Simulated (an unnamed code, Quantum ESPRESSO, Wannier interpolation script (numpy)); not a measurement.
## Spin Hall response of InRh

Aim: the intrinsic spin Hall conductivity of InRh and its change with filling.

Program: the unnamed code. Level of theory: PBE with U = 3 eV on Rh, plane waves, spinors with spin–orbit coupling; Wannier interpolation. Results are calculated unless marked as measured.

### 1. Starting point

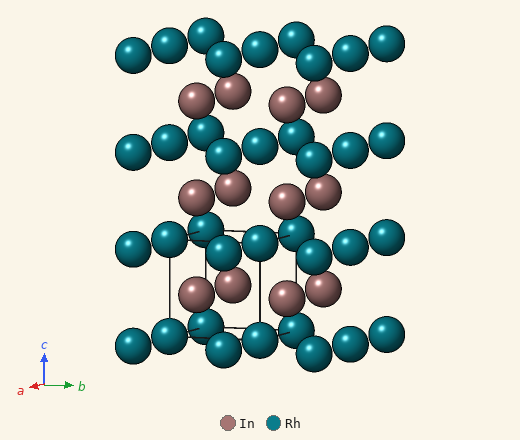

The starting structure, seen slightly off an axis (indium brown, rhodium blue). 2×2×3 cells are drawn. Some periodic images of atoms are drawn too.

The cell is taken from the Crystallography Open Database. 

### 2. The state with spin–orbit coupling

Without spin–orbit coupling the spin Hall conductivity of a non-magnetic crystal vanishes, so the run uses two-component states. It also sets the energy scale for the windows of the Wannier step. A path through the zone is solved too, as a test for the model.

input.yaml reads:

```yaml
crystal:
  lattice:
    - [3.196, 0.0, 0.0]
    - [0.0, 3.196, 0.0]
    - [0.0, 0.0, 3.196]
  atoms:
    - { symbol: In, position: [0.5, 0.5, 0.5] }
    - { symbol: Rh, position: [0.0, 0.0, 0.0] }
kpoints:
  mp_grid: { grid: [7, 7, 7] }
  band_path:
    path:
      - [0.0, 0.0, 0.0]
      - [0.0, 0.5, 0.0]
      - [0.5, 0.5, 0.0]
      - [0.0, 0.0, 0.0]
      - [0.5, 0.5, 0.5]
      - [0.0, 0.5, 0.0]
    npoints: 15
scf:
  occupations: { method: fermi_dirac, width: 0.05 }
  n_extra_bands: 16
  max_iter: 120
  convergence: { dr2_threshold: 1.0e-06 }
hamiltonian:
  xc: pbe
  hubbard: { sites: [{ species: Rh, l: d, u_eff: 3.0 }], double_counting: fll }
magnetization:
  noncollinear: true
  spin_orbit: true
output:
  write_bands: true
  eigenvalues: true
checkpoint:
  write: ck
```

Launch:

```sh
> dft run input.yaml --threads 2 --pin off --max-ram 6144MiB --backend cpu --events-out ev --progress --plain --runs-dir out
```

Numbers of over 12 decimals in the logs are rounded to 6 here.

The program printed:

```text
In: projections on atomic orbitals take those of the free atom [Kr] 4d10 5s2 5p1, of charge +0.00 (hamiltonian.pseudopotentials.projection_atoms); the dataset's partial waves leave at most 1.3e-7 of an orbital's norm unspanned inside its sphere
Rh: projections on atomic orbitals take those of the free atom [Ar 3d10] 4s2 4p6 4d8 5s1, of charge +0.00 (hamiltonian.pseudopotentials.projection_atoms); the dataset's partial waves leave at most 4.4e-8 of an orbital's norm unspanned inside its sphere
scf.n_extra_bands = 16 over 30 filled bands (N_el = 30.0): the run solves 46 bands
Engine: dft, aarch64-unknown-linux-gnu
Pseudopotentials: kind: paw_fr
Pseudopotential: In, paw_fr, valence charge 13, recommended cutoff 420 eV (normal), In.paw#standard-fr
Pseudopotential: Rh, paw_fr, valence charge 17, recommended cutoff 420 eV (normal), Rh.paw#standard-fr
Functional definition: PBE
  parameter kappa = 0.804
  parameter beta = 0.066725
  exchange = pbe_x(kappa = kappa, mu = beta*pi^2/3)
  correlation = pbe_c(beta = beta)
non-collinear run that drives no moment, with spin-orbit: no starting moment large enough to seed its density (crystal.atoms[].spin), no starting occupations that ask for one, no magnetisation constraint and no magnetic field, so the semilocal B_xc is pinned to zero
Crystal: 2 atoms, lattice volume = 32.645 Å³
Basis set: ecut = 420 eV, 619 PW (Γ)
Bands: 46, of which v1, the nominal top of the filled ones, is band 30 counted from 1 (29 counted from 0)
Symmetry: 48 space group operations + 48 with time reversal
Magnetic group: BNS 221.93 (UNI 1595), of the structure as read, at distance tolerance 3.2e-5 Å
k-points: 20 of 343
Projection manifold: j_resolved (fully-relativistic pseudo-atomic orbitals)
Non-local potential: In, projectors of the file, l = 0: 2, l = 1: 4, l = 2: 4, l = 3: 4
Non-local potential: Rh, projectors of the file, l = 0: 3, l = 1: 4, l = 2: 4, l = 3: 2
PAW form: soft (Blöchl's): semilocal exchange-correlation on the pseudo side does not see the compensation charge
PAW one-centre angular grid: In, 590 points (default); XC on 64 Gauss nodes
PAW one-centre angular grid: Rh, 590 points (default); XC on 96 Gauss nodes
Initial density: superposition of atomic densities (chi_scale 0.1, normalization cell, long waves kept (reshape's long-wave potential 0.00 eV rms))
Initial wavefunctions: pseudopotential atomic-orbital guess
Functional: x = pbe(κ = 0.804, μ = 0.219515), c = pbe(β = 0.066725)
SCF iter   1: F=—  HF=-12003.783020 eV  |F-HF|=—  |Δ(HF+E_count)|=         —  Δρ=7.74e-2  dr2=1.98e0  dr2_m=0.00e0 (ungated)  ethr=3.10e-3  |M|=0.00e0 ∫|m|=0.00e0 μB  |m|>n=0.0e0 m-floor=0.0e0 τ_xc=0.0e0  β_m=0.30  ⟨swp⟩=6.8  Hψ=4298  notcnv=0  defer=64
preconditioner: auto → none  [insulator: Δε(μ)=0.359 eV  Ē_g=18.014 eV  σ=0.050 eV  W_gap=0.56  n_scr=6 (ndim 8)  ℏωp=30.5 eV  f_vac=0.000  D(μ)=1.70/eV (n_scr^D=18)  ε∞_Penn≈3.9]
SCF iter   2: F=—  HF=-12003.455925 eV  |F-HF|=—  |Δ(HF+E_count)|=   3.27e-1  Δρ=2.62e-2  dr2=2.60e-1  dr2_m=0.00e0 (ungated)  ethr=3.10e-3  |M|=0.00e0 ∫|m|=0.00e0 μB  |m|>n=0.0e0 m-floor=0.0e0 τ_xc=0.0e0  β_m=0.28  ⟨swp⟩=2.0  Hψ=1422  notcnv=0  defer=178
SCF iter   3: F=—  HF=-12003.427975 eV  |F-HF|=—  |Δ(HF+E_count)|=   2.79e-2  Δρ=1.76e-2  dr2=5.06e-2  dr2_m=0.00e0 (ungated)  ethr=8.66e-4  |M|=0.00e0 ∫|m|=0.00e0 μB  |m|>n=0.0e0 m-floor=0.0e0 τ_xc=0.0e0  β_m=0.54  ⟨swp⟩=2.0  Hψ=1134  notcnv=0  defer=182
SCF iter   4: F=—  HF=-12003.445691 eV  |F-HF|=—  |Δ(HF+E_count)|=   1.77e-2  Δρ=1.87e-3  dr2=9.40e-4  dr2_m=0.00e0 (ungated)  ethr=1.69e-4  |M|=0.00e0 ∫|m|=0.00e0 μB  |m|>n=0.0e0 m-floor=0.0e0 τ_xc=0.0e0  β_m=0.55  ⟨swp⟩=2.4  Hψ=1286  notcnv=0  defer=182
SCF iter   5: F=—  HF=-12003.445818 eV  |F-HF|=—  |Δ(HF+E_count)|=   1.28e-4  Δρ=4.25e-4  dr2=3.52e-5  dr2_m=0.00e0 (ungated)  ethr=3.13e-6  |M|=0.00e0 ∫|m|=0.00e0 μB  |m|>n=0.0e0 m-floor=0.0e0 τ_xc=0.0e0  β_m=0.68  ⟨swp⟩=2.6  Hψ=1320  notcnv=0  defer=182
SCF iter   6: F=-12003.445828 eV  HF=-12003.445829 eV  |F-HF|=2.39e-7  |Δ(HF+E_count)|=   1.03e-5  Δρ=4.27e-5  dr2=6.74e-7  dr2_m=0.00e0 (ungated)  ethr=3.33e-9  |M|=0.00e0 ∫|m|=0.00e0 μB  |m|>n=0.0e0 m-floor=0.0e0 τ_xc=0.0e0  ⟨swp⟩=8.3  Hψ=4366  notcnv=0
SCF 1 converged in 6 iterations: F = -12003.445828 eV  dr2 = 6.74e-7
  greatest PAW one-centre occupation: 1.000 electrons in one spin orbital (limit 2), on the Rh atom at site 1 (counted from 0), in its partial waves of l = 0
NSCF: frozen V_eff on 76 k-points
SCF converged after 6 iterations
Magnetization: |M| = 0.0000 μB,  M = (+0.0000, +0.0000, +0.0000) μB
Absolute magnetization: 0.0000 μB (∫|m|)
  site 0: m = (+0.0000, +0.0000, +0.0000) μB, |m| = 0.0000 μB  (R = 1.14 Å)
  site 1: m = (+0.0000, +0.0000, +0.0000) μB, |m| = 0.0000 μB  (R = 1.14 Å)
Free energy (F): -12003.445828 eV
Harris-Foulkes:  -12003.445829 eV  (|F-HF|=2.39e-7)
Internal energy: -12003.434530 eV  (E = F + TS)
E sigma→0 (E₀):  -12003.440179 eV
Entropy (-TS):   -0.011298 eV (-5.649 meV/atom)
Fermi energy:    17.991339 eV
--- Per-component energies (eV) ---
  E_band       = -76.793585
  E_kinetic    = 825.544194
  E_local      = -2627.358816  (includes V_loc(G=0)·N_el)
  E_nonlocal   = 726.270276
  E_hartree    = 984.938358
  E_xc         = -438.817527
  E_vxc        = -380.170288  (∫ρ·V_xc dr)
  E_hubbard    = 1.721150  (on-site DFT+U / exact-exchange correction)
  E_vhub       = -9.559864  (the Hubbard potential's part of the band-sum identity)
  E_paw        = -7749.806899  (= ΣΔE_a)
  E_vpaw       = -581.376746  (= ΣTr[D̂ρ^β])
  E_aug_tail   = 0.000898  (compensation charges beyond the density's cutoff)
  E_ewald      = -3725.926164
  E_smearing   = -0.011298  (= −TS)
  E_closure    = -0.000000  (closes the sum)
  Σ components = -12003.445828   (vs F -12003.445828, Δ=0.00e0)
--- Hubbard shell moments (per corrected site; Tr N, ν in electrons; μ in μ_B) ---
  shell 0: Tr N=8.6689  μ_S=(-0.0000, -0.0000, +0.0000)  μ_L=(+0.0000, -0.0000, +0.0000)  μ=(+0.0000, -0.0000, +0.0000)  ν=0.0455 (axis n/a)
--- Band table (eV; the first three rows and the last of 20) ---
  k-point 0: bands = [... 26 lower, 16.2397, 16.2397, 16.5045, 16.5045, 22.2683, 22.2683, 23.0617, 23.0617, ... 12 higher]
  k-point 1: bands = [... 26 lower, 16.0311, 16.0311, 16.3568, 16.3568, 21.0801, 21.0801, 23.3270, 23.3270, ... 12 higher]
  k-point 2: bands = [... 26 lower, 15.4564, 15.4564, 16.2708, 16.2708, 18.8528, 18.8528, 25.1812, 25.1812, ... 12 higher]
  k-point 19: bands = [... 26 lower, 16.9779, 16.9779, 18.8938, 18.8938, 20.3909, 20.3909, 22.0455, 22.0455, ... 12 higher]
Occupation matrices written to <dir>
```

The job ended after 11 s (2 threads of Arm Neoverse V2, shared host; peak memory 0.51 GiB).

Reading the cycles: dr2 is the Hartree energy of the density residual (eV), the measure of convergence; HF is the Harris–Foulkes estimate of the energy, which meets the free energy F at convergence.

Read from the output:

```yaml
fermi_energy: 17.99 eV
```

The run, held to time reversal, converged; its Fermi energy lies at 17.99 eV on this program's zero.

### 3. The Wannier set

The dense sums are done on a tight-binding model made from this coarse mesh. The frozen window covers the Fermi energy, where the model has to be best; the outer window reaches high to give the trial orbitals states to project on.

Trial orbitals: In 5s, In 5p, Rh 5s, Rh 5p and Rh 4d (26 spinor functions). The windows are counted from the Fermi energy of the run before: outer to 38.7 eV above it, frozen to 3.0 eV.

input.yaml, the sections that differ from step 2:

```yaml
kpoints:
  mp_grid: { grid: [7, 7, 7] }
checkpoint:
  read: ck
output:
  wannier:
    kmesh: [4, 4, 4]
    projections:
      - { species: In, l: s, shell: 5 }
      - { species: In, l: p, shell: 5 }
      - { species: Rh, l: s, shell: 5 }
      - { species: Rh, l: p, shell: 5 }
      - { species: Rh, l: d, shell: 4 }
    seedname: w
    disentanglement: { window: [7.6, 56.65], frozen_window: [7.6, 20.99] }
# crystal, scf, hamiltonian, magnetization: as in step 2
```

The program printed:

```text
[...]
Rh: the file doesn't list 5p, so it is added from the neutral free atom; the dataset's partial waves leave at most 4.2e-5 of an orbital's norm unspanned inside its sphere
[...]
Crystal: 2 atoms, lattice volume = 32.645 Å³
Basis set: ecut = 420 eV, 619 PW (Γ)
Bands: 46, of which v1, the nominal top of the filled ones, is band 30 counted from 1 (29 counted from 0)
Symmetry: 48 space group operations + 48 with time reversal
[...]
k-points: 20 of 343
Projection manifold: j_resolved (fully-relativistic pseudo-atomic orbitals)
[...]
Stability of the state it starts from, as read at its close in the noncollinear treatment: not read negative (Ritz values of 1 − χ₀K, real part plus size of imaginary part, from 0.99 to 3.9, by its mixing steps under the symmetry group of the SCF that read it)
[...]
iter 1 solved again at ethr=1.62e-6 eV; its pass at ethr=3.10e-3 eV (dr2=4.85e-4 eV) is discarded
SCF iter   1: F=—  HF=-12003.445828 eV  |F-HF|=—  |Δ(HF+E_count)|=         —  Δρ=4.30e-5  dr2=6.82e-7  dr2_m=0.00e0 (ungated)  ethr=1.62e-6  |M|=0.00e0 ∫|m|=0.00e0 μB  |m|>n=0.0e0 m-floor=0.0e0 τ_xc=0.0e0  β_m=0.30  ⟨swp⟩=4.0  Hψ=6468  notcnv=0
eigensolver tolerance schedule: the retry pair's looser diagonalisation over-reported the residual by 709.39 of it (diagonalisation noise at 0.59 of the residual, at the tolerance the schedule requests for it); recorded, not acted on — ethr = c·dr2/N_el stays at c = 1.0e-1
[...]
SCF iter   2: F=-12003.445829 eV  HF=-12003.445829 eV  |F-HF|=1.12e-7  |Δ(HF+E_count)|=   1.34e-7  Δρ=2.18e-5  dr2=6.87e-8  dr2_m=0.00e0 (ungated)  ethr=2.27e-9  |M|=0.00e0 ∫|m|=0.00e0 μB  |m|>n=0.0e0 m-floor=0.0e0 τ_xc=0.0e0  ⟨swp⟩=6.0  Hψ=3265  notcnv=0
SCF 1 converged in 2 iterations: F = -12003.445829 eV  dr2 = 6.87e-8
[...]
NSCF: frozen V_eff on 12 k-points
WARN: eigensolver did not converge (k=10): 2 band(s) unlocked after 20 sweeps at ethr=2.11e-12 eV (storage-precision floor; scheduled 1.00e-12 eV) (lowest unlocked band 44, counted from 0; max residual 1.94e-4 eV among the unlocked bands, 1.94e-4 eV over every band; other slots of this pass that fall short are told together in one closing line; warning suppressed until the next SCF loop or pass starts)
WARN: eigensolver did not converge in 2 slots of this pass, the one above among them; of largest residual over every band (k=11): 2 band(s) unlocked (lowest unlocked band 44, counted from 0; max residual 2.41e-3 eV among the unlocked bands, 2.41e-3 eV over every band); of lowest unlocked band (k=10): band 44
the Wannier pass solved 12 of the 64 points of its mesh, and has the states at the others by symmetry: states obtained by the crystal's operations at points that were solved too leave a residual of 2.81e-13 eV (read by the count's bands and the next), within 5.56e-6 eV
[...]
SCF converged after 2 iterations
Magnetization: |M| = 0.0000 μB,  M = (+0.0000, +0.0000, +0.0000) μB
Absolute magnetization: 0.0000 μB (∫|m|)
  site 0: m = (+0.0000, +0.0000, +0.0000) μB, |m| = 0.0000 μB  (R = 1.14 Å)
  site 1: m = (+0.0000, +0.0000, +0.0000) μB, |m| = 0.0000 μB  (R = 1.14 Å)
Free energy (F): -12003.445829 eV
[...]
Internal energy: -12003.434529 eV  (E = F + TS)
E sigma→0 (E₀):  -12003.440179 eV
Entropy (-TS):   -0.011300 eV (-5.650 meV/atom)
Fermi energy:    17.991835 eV
[...]
--- Hubbard shell moments (per corrected site; Tr N, ν in electrons; μ in μ_B) ---
  shell 0: Tr N=8.6687  μ_S=(-0.0000, -0.0000, +0.0000)  μ_L=(-0.0000, +0.0000, +0.0000)  μ=(-0.0000, +0.0000, +0.0000)  ν=0.0455 (axis n/a)
--- Band table (eV; the first three rows and the last of 20) ---
  k-point 0: bands = [... 26 lower, 16.2403, 16.2403, 16.5050, 16.5050, 22.2682, 22.2682, 23.0617, 23.0617, ... 12 higher]
  k-point 1: bands = [... 26 lower, 16.0316, 16.0316, 16.3574, 16.3574, 21.0801, 21.0801, 23.3269, 23.3269, ... 12 higher]
  k-point 2: bands = [... 26 lower, 15.4569, 15.4569, 16.2714, 16.2714, 18.8530, 18.8530, 25.1812, 25.1812, ... 12 higher]
  k-point 19: bands = [... 26 lower, 16.9785, 16.9785, 18.8937, 18.8937, 20.3909, 20.3909, 22.0456, 22.0456, ... 12 higher]
Occupation matrices written to <dir>
```

Wall time 16 s (2 threads); peak memory 0.61 GiB.

The run warns that some states missed the solver's threshold; the test on the path below shows whether that reached the model.

The run wrote the overlaps, projections and energies for the next step.

### 4. Interpolation on dense meshes

The spin Berry curvature peaks sharply where spin–orbit coupling splits states near the Fermi energy, so the sum is repeated on finer meshes, and a temperature smooths the occupation step.

A script picks the subspace from the projections, lowers the spread by a short descent, and takes spin and orbital operators from the orthonormalised projections. Pairs of states closer than 0.02 eV are damped in the spin and orbital sums (the key broadening serves the optics alone). Meshes are rounded to multiples of the Wannier mesh, and the results are averaged over the point group, which imposes its zeros and equalities. The tops of the windows are set anew from the energies on the Wannier mesh. 

berry.in reads:

```
seed = w
model = projections
fermi_energy = 17.99134
temperature = 100
threads = 2
electrons = 12
meshes = 32 32 32  64 64 64  100 100 100
reduce_mesh = true
outer_window = 7.6 55.44
frozen_window = 7.6 20.99
subspace_iterations = 15
spread_steps = 150
start = atomic
broadening = 0.2
bands_file = bands.tsv
path = 0 0 0  0 0.5 0  0.5 0.5 0  0 0 0  0.5 0.5 0.5  0 0.5 0
check_window = 1.5
```

Launch:

```sh
> python berry.py berry.in
```

The program printed:

```text
Wannier interpolation of Berry-phase quantities

 bands 84, functions 26, k-points 64 (4 4 4), neighbours 6
 states in the outer window: 56 to 64; frozen: 12 to 16
 subspace: Omega_I = 22.7439 A^2 after 15 iterations; least singular value of the projections 8.73e-02; spread descent 29 steps; share on the trial orbitals 0.9828
 total spread 36.9050 A^2
   n      centre (A)                     spread (A^2)
   1    1.5980    1.5980    1.5980     1.4944
   2    1.5980    1.5980    1.5980     1.4944
   3    1.5980    1.5980    1.5980     1.6322
   4    1.5980    1.5980    1.5980     1.6322
   5    1.5980    1.5980    1.5980     1.6323
   6    1.5980    1.5980    1.5980     1.6323
[...]
sums are averaged over 96 operations of the point group (48 with time reversal)
 Fermi level of the model for 12 electrons at 100 K: 17.9177 eV (-74 meV from the typed one)

 bands on the path within 1.5 eV of the Fermi level: miss against the run's own, r.m.s. 53.2 meV, largest 239 meV (312 levels)
 model ready after 6 s

 anomalous Hall conductivity at the Fermi level (S/cm)
   mesh            T = 0: yz          zx          xy    |  T: yz          zx          xy       seconds   points summed
   32   32   32          0.0         0.0         0.0  |         0.0         0.0         0.0      17.3     32768
   64   64   64          0.0         0.0         0.0  |         0.0         0.0         0.0       5.6     10560
  100  100  100          0.0         0.0         0.0  |         0.0         0.0         0.0      15.0     29120
 mesh 32 32 32: spin Hall z:xy x:yz y:zx     180.0     180.0     180.0; orbital     720.9     720.9     720.9; Nernst   0.000   0.000   0.000
 mesh 64 64 64: spin Hall z:xy x:yz y:zx     179.4     179.4     179.4; orbital     725.1     725.1     725.1; Nernst   0.000   0.000   0.000
 mesh 100 100 100: spin Hall z:xy x:yz y:zx     179.3     179.3     179.3; orbital     727.0     727.0     727.0; Nernst   0.000   0.000   0.000
 largest part removed by the averaging on the shifted mesh 32 32 32 (noise of model and mesh): ahc 0, shc 3, ohc 25

 at the Fermi level, T = 100 K: states below 11.999, density of states 2.016 /eV a cell
[...]
plasma energies xx yy zz (eV):    5.182    5.182    5.182
[...]
spin Hall conductivity ((hbar/e) S/cm); rows current, columns field
   x         0.0        0.0        0.0
             0.0        0.0      179.3
             0.0     -179.3        0.0
   y         0.0        0.0     -179.3
             0.0        0.0        0.0
           179.3        0.0        0.0
   z         0.0      179.3        0.0
          -179.3        0.0        0.0
             0.0        0.0        0.0
 orbital (atom-centred) Hall conductivity ((hbar/e) S/cm); rows current, columns field
   x         0.0        0.0        0.0
             0.0        0.0      727.0
             0.0     -727.0        0.0
   y         0.0        0.0     -727.0
             0.0        0.0        0.0
           727.0        0.0        0.0
   z         0.0      727.0        0.0
          -727.0        0.0        0.0
             0.0        0.0        0.0
[...]
done after 44 s
```

It took 44 s on 2 threads; peak memory 0.26 GiB; 85 s of CPU time.

The model misses the run's bands near the Fermi energy by more than 50 meV r.m.s. or 400 meV, so its sums are not taken as properties.

Numbers from this step:

```
least singular value of the projections            : 0.08733
miss along the path near the Fermi energy, r.m.s.  : 0.05318 eV
miss along the path near the Fermi energy, largest : 0.2386 eV
```

(Part 1 of 2 ends here.)

[Logs and program files are shortened in this print: banners, set-up blocks, solver, clock and traceback lines can be left out without a mark of their own.]

[Logs are printed without paths, hosts, clocks, repeated set-up lines and the standing remarks that a program may print on its own settings, such as how far it seeks lower states.]

[Hosts, paths, dates, database ids (printed as entryN), source tags and the programs' standing remarks are cut or masked in the printed files.]

[Where a cell is said to come from a database of computed structures, the database is the Materials Project.]

[Lattice constants of own cells that a recipe calls measured were typed without a cited source.]

[This study's Quantum ESPRESSO runs used version 7.5.]
